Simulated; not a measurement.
**Si2H3 (quartet): one geometry, many settings**

What do other methods and options give for Si2H3 (quartet) at this geometry, and how long do they take?

Method: the settings change from run to run; program: unnamed code, Gaussian basis.

20 further runs of the same task are left out: 9 that didn't finish, 11 set aside as unsound or not needed.

## (1) What is computed

The geometry is a PBE0/def2-TZVP stationary point (not a proven minimum) of the parent state, kept for this charge and spin.

5 atoms, charge 0, spin multiplicity 4.

Atoms are counted from 1 here; the program's logs count them from 0.

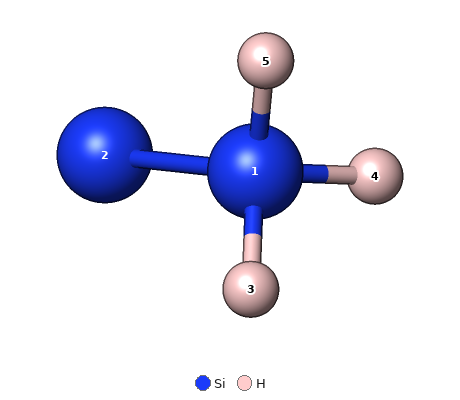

The structure; silicon blue, hydrogen pink; atoms are numbered from 1 in the order of the file.

## (2) CCSD on UHF/STO-3G

in.yaml

```yaml
crystal:
  periodic: [false, false, false]
  atoms:
    - {symbol: Si, position_ang: [0.005068, 0.000000, 1.096519]}
    - {symbol: Si, position_ang: [0.007092, 0.000000, -1.271468]}
    - {symbol: H, position_ang: [0.568683, 1.206193, 1.768182]}
    - {symbol: H, position_ang: [-1.476221, -0.000005, 1.338443]}
    - {symbol: H, position_ang: [0.568691, -1.206189, 1.768182]}
basis:
  gaussian: {orbitals: STO-3G}
magnetization: {spin_polarized: true, initial_magnetization: 3}
correlation: {method: ccsd, electrons: valence}
```

The run is started by

```bash
dft run in.yaml --threads 1 --pin off --events-out ev --progress --plain --max-ram 2393MiB
```

Log:

```text
Functional definition: HF
  name "HF"
  cite "Fock, Z. Phys. 61, 126 (1930) doi:10.1007/BF01340294"
  parent pbe
  exchange = exact_x
  correlation = 0
227 factors; integrals over basis functions are off by at most 3.5e-5 eV
mean field evaluation 1: about -15585.3952 eV, gradient 8.0e0 eV
mean field evaluation 2: about -15585.4107 eV, gradient 8.0e0 eV
mean field evaluation 4: about -15586.5408 eV, gradient 1.6e0 eV
mean field evaluation 8: about -15586.6736 eV, gradient 1.1e-3 eV
mean field evaluation 16: about -15586.6548 eV, gradient 3.3e-1 eV
mean field evaluation 32: about -15580.6256 eV, gradient 3.5e-1 eV
mean field -15586.67340978 eV, -572.7996827828 hartree, gradient 5.8e-6 eV, S^2 3.750892; 1 other end points of the search recorded, 0 dependent functions left out
10 core orbitals not correlated: weight in the atoms' cores, before any rotation towards them, 1.000 or more for the frozen orbitals, at most 0.000 for the correlated occupied ones
reference -15586.67340978 eV, -572.7996827828 hartree; 7, 4 occupied and 4, 7 virtual orbitals, 227 factors
second order -1.32612247 eV of doubles, -0.00000000 eV of singles
cycle   1  -1.75791501 eV  change   -4.3e-1 eV  update   6.0e-2
cycle   2  -2.02277698 eV  change   -2.6e-1 eV  update   2.6e-2
cycle   3  -2.02888301 eV  change   -6.1e-3 eV  update   4.8e-3
cycle   4  -2.03083084 eV  change   -1.9e-3 eV  update   1.3e-3
cycle   5  -2.03046481 eV  change    3.7e-4 eV  update   4.0e-4
cycle   6  -2.03054957 eV  change   -8.5e-5 eV  update   1.8e-4
cycle   7  -2.03063918 eV  change   -9.0e-5 eV  update   3.8e-5
cycle   8  -2.03060010 eV  change    3.9e-5 eV  update   1.3e-5
cycle   9  -2.03060692 eV  change   -6.8e-6 eV  update   4.7e-6
Total energy: -15588.70401670 eV, -572.8743062106 hartree
```

Run time: 0.21 s. Hardware: 1 thread of Arm Neoverse V2, shared host.

From the report: ⟨S²⟩ of the determinant 3.751 (pure quartet: 3.75); correlation -2.0306 eV; T1 0.007; largest double amplitude 0.10.

## (3) BCCD on ROHF/STO-3G

Edit in.yaml of step 2 so:

```diff
@@ -9,4 +9,5 @@
 basis:
-  gaussian: {orbitals: STO-3G}
-magnetization: {spin_polarized: true, initial_magnetization: 3}
-correlation: {method: ccsd, electrons: valence}
+  gaussian: {orbitals: STO-3G, point_charges: [{charge: 1.00, position_ang: [4.449, -0.249, -0.557]}]}
+magnetization: {spin_polarized: false, initial_magnetization: 3}
+correlation: {method: bccd, electrons: all, diis_vectors: 2}
+scf: {omitted_lower_state_checks: [cluster_reference]}
```

The command is unchanged.

Log:

```text
Functional definition: HF
  name "HF"
  cite "Fock, Z. Phys. 61, 126 (1930) doi:10.1007/BF01340294"
  parent pbe
  exchange = exact_x
  correlation = 0
these checks for a lower state are left out or cut short: cluster_reference
227 factors; integrals over basis functions are off by at most 3.5e-5 eV
mean field evaluation 1: about -15585.3976 eV, gradient 9.4e0 eV
mean field evaluation 2: about -15585.4126 eV, gradient 9.4e0 eV
mean field evaluation 4: about -15586.5297 eV, gradient 1.4e0 eV
mean field evaluation 8: about -15586.6442 eV, gradient 6.4e-3 eV
mean field -15586.64423700 eV, -572.7986107029 hartree, gradient 5.1e-6 eV, S^2 3.750000; 1 other end points of the search recorded, 0 dependent functions left out
reference -15586.64423700 eV, -572.7986107029 hartree; 17, 14 occupied and 4, 7 virtual orbitals, 227 factors
second order -1.47548956 eV of doubles, -0.00241224 eV of singles
cycle   1  -1.90110418 eV  change   -4.2e-1 eV  update   6.0e-2
cycle   2  -2.15864505 eV  change   -2.6e-1 eV  update   2.5e-2
cycle   3  -2.16431589 eV  change   -5.7e-3 eV  update   5.1e-3
cycle   4  -2.16625469 eV  change   -1.9e-3 eV  update   1.7e-3
cycle   5  -2.16596185 eV  change    2.9e-4 eV  update   7.1e-4
cycle   6  -2.16603999 eV  change   -7.8e-5 eV  update   2.9e-4
cycle   7  -2.16606171 eV  change   -2.2e-5 eV  update   8.6e-5
cycle   8  -2.16612099 eV  change   -5.9e-5 eV  update   2.8e-5
cycle   9  -2.16613074 eV  change   -9.7e-6 eV  update   1.3e-5
Total energy: -15588.81036774 eV, -572.8782145391 hartree
Checks for a lower state left out: cluster_reference
```

It took 0.33 s on 1 thread of Arm Neoverse V2, shared host.

From the report: correlation -2.1661 eV; largest double amplitude 0.10.

## (4) HF/STO-3G

Edit in.yaml of step 3 so:

```diff
@@ -9,5 +9,5 @@
 basis:
-  gaussian: {orbitals: STO-3G, point_charges: [{charge: 1.00, position_ang: [4.449, -0.249, -0.557]}]}
+  gaussian: {orbitals: STO-3G}
 magnetization: {spin_polarized: false, initial_magnetization: 3}
-correlation: {method: bccd, electrons: all, diis_vectors: 2}
-scf: {omitted_lower_state_checks: [cluster_reference]}
+hamiltonian: {xc: hf}
+output: {forces: true, orbitals: {seedname: orbitals}}
```

The command is unchanged.

Log:

```text
Functional definition: HF
  name "HF"
  cite "Fock, Z. Phys. 61, 126 (1930) doi:10.1007/BF01340294"
  parent pbe
  exchange = exact_x
  correlation = 0
227 factors; integrals over basis functions are off by at most 3.5e-5 eV
mean field evaluation 1: about -15585.4036 eV, gradient 9.5e0 eV
mean field evaluation 2: about -15585.4188 eV, gradient 9.5e0 eV
mean field evaluation 4: about -15586.5509 eV, gradient 1.5e0 eV
mean field evaluation 8: about -15586.6688 eV, gradient 6.5e-3 eV
mean field -15586.66881198 eV, -572.7995138168 hartree, gradient 2.0e-5 eV, S^2 3.750000; 0 other end points of the search recorded, 0 dependent functions left out
the calculation of the forces begins
reference -15586.66881198 eV, -572.7995138168 hartree; 17, 14 occupied and 4, 7 virtual orbitals, 227 factors
Total energy: -15586.66881198 eV, -572.7995138168 hartree
Atom 0 at     0.005068     0.000000     1.096519 Å, force    -1.357133    -0.000005    -0.459913 eV/Å
Atom 1 at     0.007092     0.000000    -1.271468 Å, force     0.470083     0.000002     2.124740 eV/Å
Atom 2 at     0.568683     1.206193     1.768182 Å, force    -0.532922    -1.379437    -0.935733 eV/Å
Atom 3 at    -1.476221    -0.000005     1.338443 Å, force     1.952903     0.000007     0.206640 eV/Å
Atom 4 at     0.568691    -1.206189     1.768182 Å, force    -0.532931     1.379434    -0.935734 eV/Å
Dipole moment:     0.062511     0.000000    -0.214279 e Å
```

Wall time 0.12 s (1 thread of Arm Neoverse V2, shared host).

## (5) CCSD on ROHF/6-31G*

Edit in.yaml of step 4 so:

```diff
@@ -9,5 +9,5 @@
 basis:
-  gaussian: {orbitals: STO-3G}
+  gaussian: {orbitals: "6-31G*"}
 magnetization: {spin_polarized: false, initial_magnetization: 3}
-hamiltonian: {xc: hf}
-output: {forces: true, orbitals: {seedname: orbitals}}
+correlation: {method: ccsd, electrons: outside_noble_gas, diis_vectors: 1}
+accuracy: high
```

Same command.

Log:

```text
Functional definition: HF
  name "HF"
  cite "Fock, Z. Phys. 61, 126 (1930) doi:10.1007/BF01340294"
  parent pbe
  exchange = exact_x
  correlation = 0
878 factors; integrals over basis functions are off by at most 3.9e-9 eV
mean field evaluation 1: about -15766.9889 eV, gradient 9.8e0 eV
mean field evaluation 2: about -15767.0264 eV, gradient 9.9e0 eV
mean field evaluation 4: about -15768.2374 eV, gradient 1.2e0 eV
mean field evaluation 8: about -15768.3139 eV, gradient 3.3e-1 eV
mean field evaluation 16: about -15768.3204 eV, gradient 9.3e-9 eV
mean field -15768.32041464 eV, -579.4750870866 hartree, gradient 2.6e-8 eV, S^2 3.750000; 0 other end points of the search recorded, 0 dependent functions left out
mean field evaluation 32: about -15768.0231 eV, gradient 3.0e0 eV
10 core orbitals not correlated: weight in the atoms' cores, before any rotation towards them, 1.000 or more for the frozen orbitals, at most 0.000 for the correlated occupied ones
reference -15768.32041464 eV, -579.4750870866 hartree; 7, 4 occupied and 27, 30 virtual orbitals, 878 factors
second order -3.25277481 eV of doubles, -0.02066589 eV of singles
cycle   1  -3.89990842 eV  change   -6.3e-1 eV  update   7.1e-2
cycle   2  -4.17397270 eV  change   -2.7e-1 eV  update   3.3e-2
cycle   3  -4.20928304 eV  change   -3.5e-2 eV  update   1.5e-2
cycle   4  -4.21634448 eV  change   -7.1e-3 eV  update   7.6e-3
cycle   5  -4.21315717 eV  change    3.2e-3 eV  update   3.0e-3
cycle   6  -4.21085059 eV  change    2.3e-3 eV  update   1.2e-3
cycle   7  -4.20959417 eV  change    1.3e-3 eV  update   5.5e-4
cycle   8  -4.20911814 eV  change    4.8e-4 eV  update   3.0e-4
cycle   9  -4.20879852 eV  change    3.2e-4 eV  update   1.9e-4
cycle  10  -4.20867470 eV  change    1.2e-4 eV  update   1.1e-4
cycle  11  -4.20862897 eV  change    4.6e-5 eV  update   5.8e-5
cycle  12  -4.20862141 eV  change    7.6e-6 eV  update   3.0e-5
cycle  13  -4.20862187 eV  change   -4.6e-7 eV  update   1.5e-5
cycle  14  -4.20862492 eV  change   -3.0e-6 eV  update   7.9e-6
cycle  15  -4.20862638 eV  change   -1.5e-6 eV  update   4.3e-6
cycle  16  -4.20862758 eV  change   -1.2e-6 eV  update   2.2e-6
cycle  17  -4.20862806 eV  change   -4.8e-7 eV  update   1.2e-6
cycle  18  -4.20862850 eV  change   -4.4e-7 eV  update   6.8e-7
cycle  19  -4.20862867 eV  change   -1.7e-7 eV  update   4.0e-7
cycle  20  -4.20862882 eV  change   -1.6e-7 eV  update   2.2e-7
cycle  21  -4.20862890 eV  change   -7.8e-8 eV  update   1.3e-7
cycle  22  -4.20862894 eV  change   -4.1e-8 eV  update   7.7e-8
cycle  23  -4.20862896 eV  change   -1.9e-8 eV  update   4.4e-8
cycle  24  -4.20862897 eV  change   -4.3e-9 eV  update   3.0e-8
cycle  25  -4.20862887 eV  change    9.9e-8 eV  update   7.0e-8
cycle  26  -4.20862886 eV  change    9.6e-9 eV  update   2.6e-8
cycle  27  -4.20862886 eV  change   -1.3e-9 eV  update   1.1e-8
cycle  28  -4.20862886 eV  change   -4.8e-9 eV  update   5.3e-9
cycle  29  -4.20862887 eV  change   -2.8e-9 eV  update   2.2e-9
cycle  30  -4.20862887 eV  change   -1.3e-9 eV  update  8.3e-10
cycle  31  -4.20862887 eV  change  -4.3e-10 eV  update  3.7e-10
Total energy: -15772.52904351 eV, -579.6297513449 hartree
```

Run time: 1.5 s. Hardware: 1 thread of Arm Neoverse V2, shared host.

From the report: correlation -4.2086 eV; T1 0.027; largest double amplitude 0.05.

## (6) CASSCF(5,4)/6-31G

Edit in.yaml of step 5 so:

```diff
@@ -9,5 +9,6 @@
 basis:
-  gaussian: {orbitals: "6-31G*"}
+  gaussian: {orbitals: 6-31G}
 magnetization: {spin_polarized: false, initial_magnetization: 3}
-correlation: {method: ccsd, electrons: outside_noble_gas, diis_vectors: 1}
+correlation: {active_space: {window: {electrons: 5, orbitals: 4}}}
 accuracy: high
+scf: {lower_state_search: full}
```

Same command.

Log:

```text
Functional definition: HF
  name "HF"
  cite "Fock, Z. Phys. 61, 126 (1930) doi:10.1007/BF01340294"
  parent pbe
  exchange = exact_x
  correlation = 0
722 factors; integrals over basis functions are off by at most 3.8e-9 eV
mean field evaluation 1: about -15765.6900 eV, gradient 8.8e0 eV
mean field evaluation 2: about -15765.6947 eV, gradient 8.8e0 eV
mean field evaluation 4: about -15766.7664 eV, gradient 1.2e0 eV
mean field evaluation 8: about -15766.8450 eV, gradient 2.1e-3 eV
mean field evaluation 16: about -15718.5764 eV, gradient 6.7e1 eV
mean field evaluation 32: about -15755.2946 eV, gradient 2.6e1 eV
mean field evaluation 64: about -15766.2900 eV, gradient 4.0e0 eV
mean field evaluation 96: about -15766.8317 eV, gradient 3.0e-1 eV
mean field -15766.84500032 eV, -579.4208666105 hartree, gradient 4.4e-8 eV, S^2 3.750000; 5 other end points of the search recorded, 0 dependent functions left out
reference -15766.84500032 eV, -579.4208666105 hartree; 17, 14 occupied and 15, 18 virtual orbitals, 722 factors
state -15766.84500032 eV, -579.4208666105 hartree
Total energy: -15766.84500032 eV, -579.4208666105 hartree
```

Run time: 0.93 s. Hardware: 1 thread of Arm Neoverse V2, shared host.

From the report: 4 determinants; active occupations 2.00, 1.00, 1.00, 1.00. With so small a space the active step adds no correlation: the energy is the mean field's.

[end of part 1 of 2]
